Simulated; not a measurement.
## Run report: PtSe3, single-point calculation

The run: single-point calculation of PtSe3 (slab, 8 atoms in the cell). Method and program: DFT, PBEsol, plane waves, PAW, no spin polarisation.

The structure derives from an entry of the Crystallography Open Database.

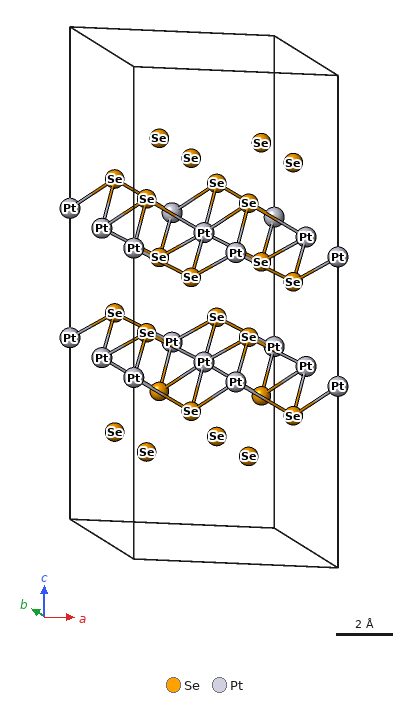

**Figure 1.** The structure (ball-and-stick view of the 2 × 2 repeat of the cell, with the vacuum cut short, seen slightly off an axis).

Results in brief:

| quantity | value |
| --- | --- |
| outcome | converged |
| electrons treated | 132 |
| free energy | −57312.7540 eV |
| Fermi energy | 2.951 eV |
| gap on the k-point mesh | none (metallic) |
| largest force (length of the vector) | 0.010 eV/Å |
| hardware | 1 thread of Intel Xeon @ 2.70GHz, 189 GiB of memory available, shared host |
| wall time | 22 s |
| peak memory | 0.63 GiB |

Notes:

Settings chosen away from the usual ones: scf.n_extra_bands set to 4. Spin–orbit coupling is left out, which matters for Pt.

The input:
```yaml
crystal:
  lattice:
    - [3.7607249001, 0.0, 0.0]
    - [-1.88036245, 3.2568833001, 0.0]
    - [0.0, 0.0, 27.0544396188]
  atoms:
    - { symbol: Se, position: [0.3333333333, 0.6666666667, 0.2949501734] }
    - { symbol: Se, position: [0.6666666667, 0.3333333333, 0.3612300378] }
    - { symbol: Pt, position: [0.0, 0.0, 0.4120922392] }
    - { symbol: Se, position: [0.3333333333, 0.6666666667, 0.4568247777] }
    - { symbol: Se, position: [0.6666666667, 0.3333333333, 0.543175225] }
    - { symbol: Pt, position: [0.0, 0.0, 0.5879077619] }
    - { symbol: Se, position: [0.3333333333, 0.6666666667, 0.638769964] }
    - { symbol: Se, position: [0.6666666667, 0.3333333333, 0.705049821] }
basis:
  ecutwfc: 420
kpoints:
  mp_grid: { grid: [9, 9, 1] }
hamiltonian:
  xc: pbesol
scf:
  occupations: { method: gaussian, width: 0.1 }
  n_extra_bands: 4
output:
  forces: true
  eigenvalues: true
efield:
  axis: 3
  dipole_correction: true
  ramp_width: 0.04
```

Command:
```bash
dft run input.yaml --threads 1 --pin off --max-ram 2560MiB --backend cpu --events-out ev --progress --plain --runs-dir out
```

The program's output:
```
scf.n_extra_bands = 4 over 66 filled bands (N_el = 132.0): the run solves 70 bands
Engine: dft, x86_64-unknown-linux-gnu
Pseudopotentials: kind: paw
Pseudopotential: Se, paw, valence charge 16, recommended cutoff 420 eV (normal), Se.paw
Pseudopotential: Pt, paw, valence charge 18, recommended cutoff 420 eV (normal), Pt.paw
Functional definition: PBEsol
  exchange = pbesol_x
  correlation = pbesol_c
Crystal: 8 atoms, lattice volume = 331.369 Å³
Basis set: ecut = 420 eV, 6499 PW (Γ), exchange–correlation on 54×54×384 points (8 copies of the dense FFT grid, shifted against one another)
Bands: 70, of which v1, the nominal top of the filled ones, is band 66 counted from 1 (65 counted from 0)
Symmetry: 6 space group operations
k-points: 12 of 81 (time reversal used)
Non-local potential: Se, projectors of the file, l = 0: 2, l = 1: 2, l = 2: 3, l = 3: 1
Non-local potential: Pt, projectors of the file, l = 0: 3, l = 1: 2, l = 2: 2, l = 3: 1
PAW form: soft (Blöchl's): semilocal exchange-correlation on the pseudo side does not see the compensation charge
PAW frozen core: Se, regenerated for the run's functional, and the local potential with it (the file was generated under x = pbe(κ = 0.804, μ = 0.2195149727645171), c = pbe(β = 0.06672455060314922))
PAW frozen core: Pt, regenerated for the run's functional, and the local potential with it (the file was generated under x = pbe(κ = 0.804, μ = 0.2195149727645171), c = pbe(β = 0.06672455060314922))
PAW one-centre angular grid: Se, 590 points (default); XC on 64 Gauss nodes
PAW one-centre angular grid: Pt, 590 points (default); XC on 64 Gauss nodes
Initial density: superposition of atomic densities (neutral atoms: chi_scale 0, normalization atom), corrected by the library's trained network
Initial wavefunctions: pseudopotential atomic-orbital guess
Functional: x = pbesol(κ = 0.804, μ = 0.12345679012345678), c = pbesol(β = 0.046)
SCF iter   1: F=—  HF=-57312.772234 eV  |F-HF|=—  |Δ(HF+E_count)|=         —  Δρ=3.55e-3  dr2=8.04e-2  ethr=1.77e-3  p=0.000 e·Å  D=3.25e-9 V/Å  ΔV_dip=-0.00 eV  dr2_dipole=4.26e-6  V_vac-E_F(+/−)=5.63/5.63 eV  ⟨swp⟩=6.9  Hψ=3216  notcnv=0
efield: sawtooth ramp at fractional position 0.9800 (placed from the atoms, in the widest stretch of the axis that holds none; the zero of the levels goes with the place), width 0.0400; the density the first Hamiltonian is built on has a dipole p = 0.000 e·Å; the dipole correction subtracts the counter field D = 3.25e-9 V/Å, which shifts the + side's vacuum level by -0.00 eV against the − side's; the planar-averaged density in the ramp window peaks in size at 1.9e-5 e/Å³
preconditioner: auto → LDOS  [metal: Δε(μ)=0.035 eV  Ē_g=6.532 eV  σ=0.100 eV  W_gap=0.19  n_scr=86 (ndim 8)  ℏωp=15.3 eV  f_vac=0.488  D(μ)=5.40/eV (n_scr^D=14)  β→1.0]
SCF iter   2: F=—  HF=-57312.760181 eV  |F-HF|=—  |Δ(HF+E_count)|=   1.21e-2  Δρ=2.00e-3  dr2=2.18e-2  ethr=6.09e-5  p=-0.000 e·Å  D=-9.60e-6 V/Å  ΔV_dip=0.00 eV  dr2_dipole=8.80e-6  V_vac-E_F(+/−)=5.76/5.76 eV  ⟨swp⟩=2.0  Hψ=1799  notcnv=0  defer=1
SCF iter   3: F=—  HF=-57312.754641 eV  |F-HF|=—  |Δ(HF+E_count)|=   5.54e-3  Δρ=8.05e-4  dr2=3.77e-3  ethr=1.65e-5  p=-0.000 e·Å  D=-1.80e-6 V/Å  ΔV_dip=0.00 eV  dr2_dipole=2.61e-7  V_vac-E_F(+/−)=5.76/5.76 eV  ⟨swp⟩=2.0  Hψ=1582  notcnv=0  defer=1
SCF iter   4: F=—  HF=-57312.753841 eV  |F-HF|=—  |Δ(HF+E_count)|=   8.00e-4  Δρ=3.24e-4  dr2=9.87e-4  ethr=2.85e-6  p=0.000 e·Å  D=9.26e-7 V/Å  ΔV_dip=-0.00 eV  dr2_dipole=4.68e-9  V_vac-E_F(+/−)=5.79/5.79 eV  ⟨swp⟩=3.1  Hψ=1487  notcnv=0  defer=1
SCF iter   5: F=—  HF=-57312.753753 eV  |F-HF|=—  |Δ(HF+E_count)|=   8.78e-5  Δρ=1.04e-4  dr2=8.28e-5  ethr=7.48e-7  p=0.000 e·Å  D=1.07e-6 V/Å  ΔV_dip=-0.00 eV  dr2_dipole=6.18e-9  V_vac-E_F(+/−)=5.80/5.80 eV  ⟨swp⟩=2.0  Hψ=1071  notcnv=0  defer=1
SCF iter   6: F=—  HF=-57312.753971 eV  |F-HF|=—  |Δ(HF+E_count)|=   2.18e-4  Δρ=3.96e-5  dr2=1.62e-5  ethr=6.27e-8  p=0.000 e·Å  D=3.80e-7 V/Å  ΔV_dip=-0.00 eV  dr2_dipole=1.64e-10  V_vac-E_F(+/−)=5.81/5.81 eV  ⟨swp⟩=2.0  Hψ=1148  notcnv=0  defer=1
SCF iter   7: F=—  HF=-57312.753970 eV  |F-HF|=—  |Δ(HF+E_count)|=   7.01e-7  Δρ=7.71e-6  dr2=4.35e-7  ethr=1.23e-8  p=0.000 e·Å  D=1.59e-7 V/Å  ΔV_dip=-0.00 eV  dr2_dipole=2.47e-11  V_vac-E_F(+/−)=5.81/5.81 eV  ⟨swp⟩=2.0  Hψ=1074  notcnv=0  defer=1
SCF iter   8: F=-57312.753970 eV  HF=-57312.753970 eV  |F-HF|=2.13e-9  |Δ(HF+E_count)|=   1.18e-7  Δρ=2.05e-6  dr2=3.55e-8  ethr=7.58e-11  p=0.000 e·Å  D=3.15e-8 V/Å  ΔV_dip=-0.00 eV  dr2_dipole=3.09e-13  V_vac-E_F(+/−)=5.81/5.81 eV  ⟨swp⟩=6.4  Hψ=3554  notcnv=0
SCF 1 converged in 8 iterations: F = -57312.753970 eV  dr2 = 3.55e-8
  greatest PAW one-centre occupation: 1.000 electrons in one spin orbital (limit 2), on the Se atom at site 1 (counted from 0), in its partial waves of l = 2
```

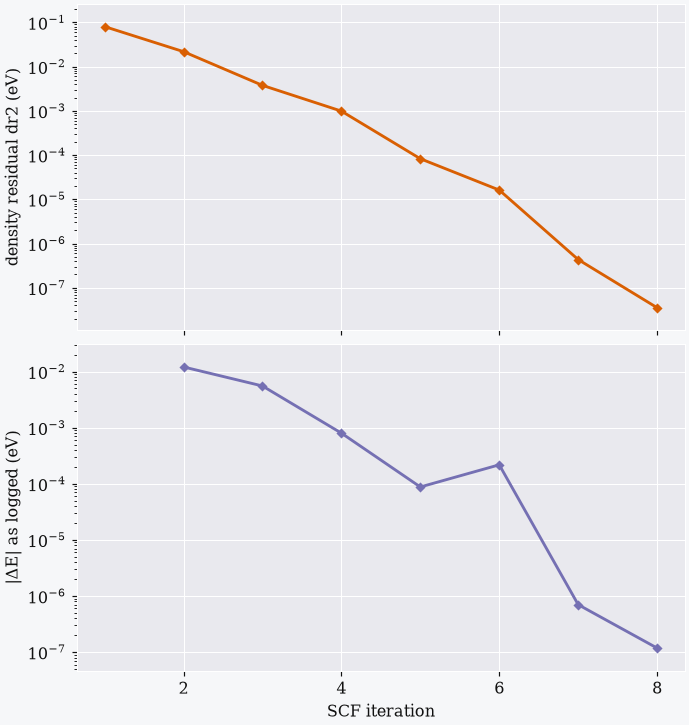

**Figure 2.** Convergence of the self-consistent field: density residual dr2 and size of the energy change against the SCF iteration. The residual falls at every step.

```
SCF converged after 8 iterations
Free energy (F): -57312.753970 eV
Harris-Foulkes:  -57312.753970 eV  (|F-HF|=2.13e-9)
Internal energy: -57312.726555 eV  (E = F + TS)
E sigma→0 (E₀):  -57312.740263 eV
Entropy (-TS):   -0.027415 eV (-3.427 meV/atom)
Fermi energy:    2.951267 eV
Dipole field:    D = -0.000001 V/Å  (p = -0.000001 e·Å, saw-weighted, corrected)
Work function:   Φ+ = 5.8140 eV   Φ− = 5.8140 eV
Levels:          The Fermi level and band energies are counted from a zero that moves with the ramp; work functions are not
--- Per-component energies (eV) ---
  E_band       = -3831.467861
  E_kinetic    = 1980.289225
  E_local      = -186783.611184  (includes V_loc(G=0)·N_el)
  E_nonlocal   = -3139.600007
  E_hartree    = 92295.357732
  E_xc         = -1136.673963
  E_vxc        = -1188.231299  (∫ρ·V_xc dr)
  E_paw        = -29847.809691  (= ΣΔE_a)
  E_vpaw       = 709.013289  (= ΣTr[D̂ρ^β])
  E_aug_tail   = -0.003204  (compensation charges beyond the density's cutoff)
  E_efield     = 0.000000  (sawtooth field / dipole correction)
  E_vefield    = 0.000000  (∫n·V_field dr)
  E_ewald      = 69312.699871
  E_core_change = 6.624665  (= ΣΔE_core)
  E_smearing   = -0.027415  (= −TS)
  E_closure    = 0.000000  (closes the sum)
  Σ components = -57312.753970   (vs F -57312.753970, Δ=0.00e0)
--- Forces (eV/Å), atoms counted from 1 ---
  atom   1  Se     0.00000000     0.00000000    -0.00150252
  atom   2  Se     0.00000000     0.00000000     0.00372563
  atom   3  Pt     0.00000000     0.00000000    -0.01015872
  atom   4  Se    -0.00000000     0.00000000    -0.00539317
  atom   5  Se     0.00000000     0.00000000     0.00539341
  atom   6  Pt     0.00000000     0.00000000     0.01015875
  atom   7  Se     0.00000000     0.00000000    -0.00372717
  atom   8  Se    -0.00000000    -0.00000000     0.00150367
  max |Σ_I F_I| component: 1.04e-7 eV/Å
--- Band table (eV; the first three rows and the last of 12) ---
  k-point 0: bands = ["-95.6622", "-95.6622", "-49.9035", "-49.9035", "-49.9035", "-49.9035", "-49.7911", "-49.7910", "-45.7878", "-45.7878", "-45.7744", "-45.7744", "-45.7744", "-45.7744", "-45.7379", "-45.7379", "-45.7379", "-45.7379", "-45.2970", "-45.2970", "-45.2956", "-45.2956", "-45.2907", "-45.2907", "-45.2894", "-45.2894", "-45.2876", "-45.2869", "-44.5891", "-44.5891", "-44.5891", "-44.5891", "-44.5556", "-44.5556", "-44.5556", "-44.5556", "-44.5446", "-44.5446", "-12.4634", "-12.2675", "-11.2340", "-10.4379", "-8.6229", "-8.4578", "-3.2987", "-2.7727", "-2.7727", "-2.7182", "-2.7182", "-2.1664", "-0.2778", "-0.2778", "-0.2493", "-0.2493", "0.4848", "0.7831", "1.1013", "1.3812", "1.3812", "1.5324", "1.5324", "1.9996", "2.9258", "3.1141", "3.1141", "3.2702", "3.2702", "3.8309", "4.9556", "4.9556"]
  k-point 1: bands = ["-95.6622", "-95.6622", "-49.9045", "-49.9045", "-49.9038", "-49.9038", "-49.7911", "-49.7910", "-45.7878", "-45.7878", "-45.7744", "-45.7744", "-45.7744", "-45.7744", "-45.7379", "-45.7379", "-45.7378", "-45.7378", "-45.2971", "-45.2970", "-45.2957", "-45.2955", "-45.2907", "-45.2907", "-45.2895", "-45.2893", "-45.2875", "-45.2869", "-44.5891", "-44.5891", "-44.5891", "-44.5891", "-44.5557", "-44.5557", "-44.5556", "-44.5556", "-44.5446", "-44.5446", "-12.3312", "-12.1426", "-11.1678", "-10.3862", "-8.6292", "-8.5042", "-3.2714", "-2.8119", "-2.7218", "-2.7045", "-2.6351", "-2.0565", "-0.6517", "-0.5421", "-0.4655", "-0.3893", "0.4297", "0.4426", "0.8172", "1.0214", "1.4226", "1.4236", "1.5188", "2.0225", "2.6313", "3.0012", "3.0639", "3.2669", "3.7076", "3.8433", "4.8529", "4.8886"]
  k-point 2: bands = ["-95.6622", "-95.6622", "-49.9071", "-49.9071", "-49.9045", "-49.9045", "-49.7909", "-49.7909", "-45.7877", "-45.7877", "-45.7745", "-45.7745", "-45.7743", "-45.7743", "-45.7379", "-45.7379", "-45.7377", "-45.7377", "-45.2972", "-45.2970", "-45.2959", "-45.2955", "-45.2908", "-45.2907", "-45.2896", "-45.2890", "-45.2874", "-45.2869", "-44.5891", "-44.5891", "-44.5889", "-44.5889", "-44.5557", "-44.5557", "-44.5556", "-44.5556", "-44.5445", "-44.5445", "-11.9573", "-11.7924", "-10.9910", "-10.2723", "-8.6658", "-8.6189", "-3.2478", "-2.8801", "-2.6413", "-2.5422", "-2.4357", "-2.2107", "-1.6442", "-1.1213", "-0.7541", "-0.6174", "0.0399", "0.1110", "0.6339", "1.0288", "1.2469", "1.2604", "1.3564", "1.3584", "2.1280", "2.7678", "2.7965", "3.1777", "3.3411", "3.6689", "4.7225", "4.8389"]
  k-point 11: bands = ["-95.6620", "-95.6620", "-49.9098", "-49.9098", "-49.9097", "-49.9097", "-49.7906", "-49.7905", "-45.7876", "-45.7876", "-45.7747", "-45.7747", "-45.7741", "-45.7741", "-45.7378", "-45.7378", "-45.7375", "-45.7375", "-45.2974", "-45.2967", "-45.2967", "-45.2955", "-45.2917", "-45.2898", "-45.2898", "-45.2891", "-45.2870", "-45.2870", "-44.5888", "-44.5888", "-44.5888", "-44.5888", "-44.5559", "-44.5558", "-44.5558", "-44.5558", "-44.5442", "-44.5442", "-10.5828", "-10.5828", "-10.3498", "-10.3498", "-8.9869", "-8.9869", "-3.5440", "-3.1955", "-2.9363", "-2.9363", "-2.5767", "-2.5767", "-2.0608", "-2.0608", "-1.4092", "-0.8692", "-0.8692", "-0.7306", "-0.0036", "0.2769", "0.6100", "0.6100", "1.1553", "1.1553", "1.8616", "1.9886", "1.9886", "2.1627", "2.8260", "2.8260", "4.8769", "4.8769"]
```

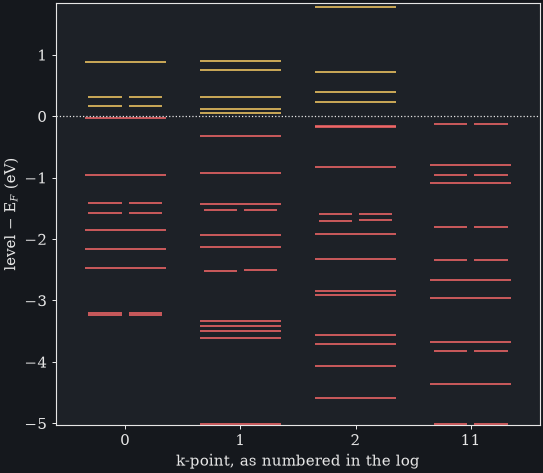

**Figure 3.** Kohn–Sham levels near the Fermi level (dotted) at the few k-points that the log prints; levels within 0.02 eV of each other stand side by side. The system is metallic on the full mesh.
